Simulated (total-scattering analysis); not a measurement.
# Heat capacity and thermal expansion of the rutile-type solid solution (Ge₀.₇₃,Sn₀.₂₇)O₂

576 atoms of the rutile-type solid solution (Ge₀.₇₃,Sn₀.₂₇)O₂ were heated step by step at zero pressure. The method: classical molecular dynamics, Morse and Coulomb pair potential with partial charges (Pedone, Malavasi, Menziani, Cormack and Segre, J. Phys. Chem. B 110, 11780 (2006)). Each point is an average over 5.2 ps; the energy holds the mean potential energy and 3/2 kT of motion.

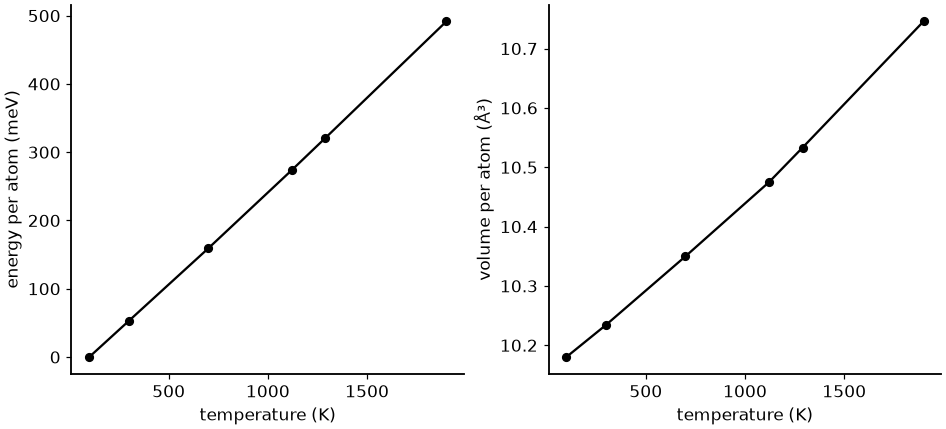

In the crystal the energy rises in a nearly straight line. Up to 700 K its slope is 3.08 k per atom (k is Boltzmann's constant). Classical mechanics gives 3 k for atoms on harmonic springs, half in motion and half in the springs: the rule of Dulong and Petit. Quantum effects, which this run leaves out, would lower it at low temperature. The volume per atom grows with it. A straight line up to 700 K means a linear expansion coefficient of 9.2 × 10⁻⁶ per K (a third of the relative slope of the volume). That is this potential's value, not a measured one. None of the runs shown melted in its few picoseconds. A small perfect crystal without a surface can be heated well beyond its melting point before it melts.

```
T (K)    state  energy from the first point (meV/atom)  volume (Å³/atom)
  100  crystal                                     0.0            10.180
  300  crystal                                    53.1            10.234
  700  crystal                                   159.2            10.350
 1120  crystal                                   273.5            10.474
 1290  crystal                                   320.8            10.533
 1900  crystal                                   491.6            10.746
```

Unless a measurement is named, the values are calculated.

The run (LAMMPS, dynamics of 58500 steps in all, Sn13Ge35O96, 576 atoms) took 2 min on 1 thread of AMD EPYC 9R45 (Zen 5), shared host.
